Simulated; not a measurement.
# Magnons of MnB

MnB (space group Pnma, No. 62), with a = 5.563 Å, b = 2.977 Å and c = 4.147 Å. Magnons computed with PBEsol, from exchange couplings between the atomic moments.

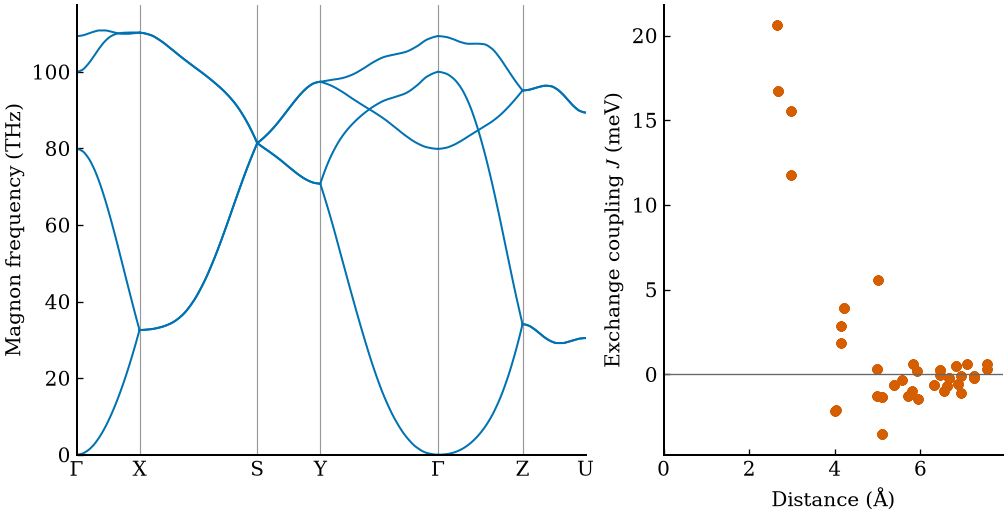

The order computed is ferromagnetic, with moments of 1.86 μB on Mn. Of the magnetic orders that were compared for this material it has the lowest energy; the real crystal may still order differently. Four branches, one for each magnetic atom of the cell, reach up to 110.82 THz, between Γ and X, about 36 % of the way from Γ. From Γ towards X the lowest branch starts as the square of the wavevector, as it should in a ferromagnet; the stiffness in that direction is about 440 meV Å². The right-hand panel shows the strongest couplings. The largest, 20.6 meV between Mn atoms 2.66 Å apart, favours parallel moments. Energies are minus the sum of J e·e′ over all pairs, each counted twice, with unit vectors e. The calculation is adiabatic: no gap from magnetic anisotropy, and no damping, which in a metal can wash out the upper branches.

Run time: 57 min on 4 threads of Arm Neoverse V2, shared host (SCF, exchange couplings and bands, from a saved state, PBEsol, spin-polarised, MnB, 8 atoms, k-mesh 6×12×8, cutoff 420 eV). The earlier runs whose files it reads are not counted.
